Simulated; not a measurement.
# Sn2PbO2: the cost of one run

Computed with an electronic-structure code (DFT PBE, scalar-relativistic, plane waves, PAW, unless a step's input says otherwise).

## (1) Starting point

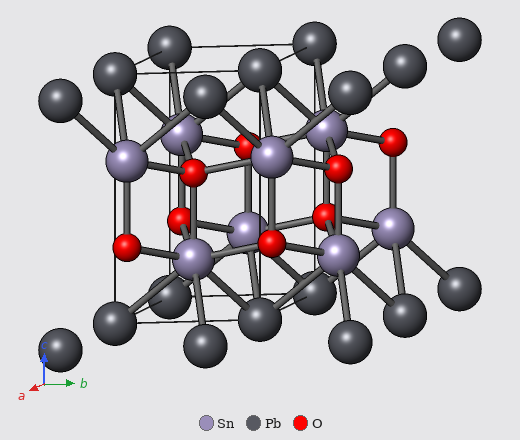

The starting structure, seen slightly off an axis (tin purple, lead dark grey, oxygen red). 2×2×1 cells are drawn. Atoms on the faces are drawn again on the opposite ones.

Coordinates:

```xyz
5
Lattice="3.9565 0.0000 0.0000 -1.9783 3.4265 0.0000 0.0000 0.0000 6.8689" Properties=species:S:1:pos:R:3 pbc="T T T"
Sn    1.9783    1.1422    4.9273
Sn    0.0000    2.2843    1.9417
Pb    0.0000    0.0000    0.0000
O     1.9783    1.1422    2.5477
O     0.0000    2.2843    4.3212
```

The cell is invented: species swapped into a database cell of Tb2SO2 (P-3m1, No. 164), with Sn on the Tb sites and Pb on the S sites. The dimensions are guesses.

## (2) The guess as it stands, on a coarse mesh

File input.yaml:

```yaml
crystal:
  lattice:
    - [3.95654234, 0.0, 0.0]
    - [-1.97827117, 3.42646618, 0.0]
    - [0.0, 0.0, 6.86891857]
  atoms:
    - { symbol: Sn, position: [0.66666667, 0.33333333, 0.71732652] }
    - { symbol: Sn, position: [0.33333333, 0.66666667, 0.28267348] }
    - { symbol: Pb, position: [0.0, 0.0, 0.0] }
    - { symbol: O, position: [0.66666667, 0.33333333, 0.3708992] }
    - { symbol: O, position: [0.33333333, 0.66666667, 0.6291008] }
basis:
  ecutwfc: 420
kpoints:
  mp_grid: { grid: [6, 6, 4] }
hamiltonian:
  xc: pbe
scf:
  occupations: { method: gaussian, width: 0.1 }
  lower_state_search: "off"
output:
  forces: true
  stress: true
  eigenvalues: true
```

Launch:

```console
$ dft run input.yaml --threads 1 --pin off --max-ram 2560MiB --backend cpu --events-out ev --progress --plain --runs-dir out
```

What time and memory should one allow on 1 thread of Intel Xeon Platinum 8259CL at 2.50GHz (Skylake/Cascade Lake), shared host?

About 6 s, with a peak of 0.45 GiB.
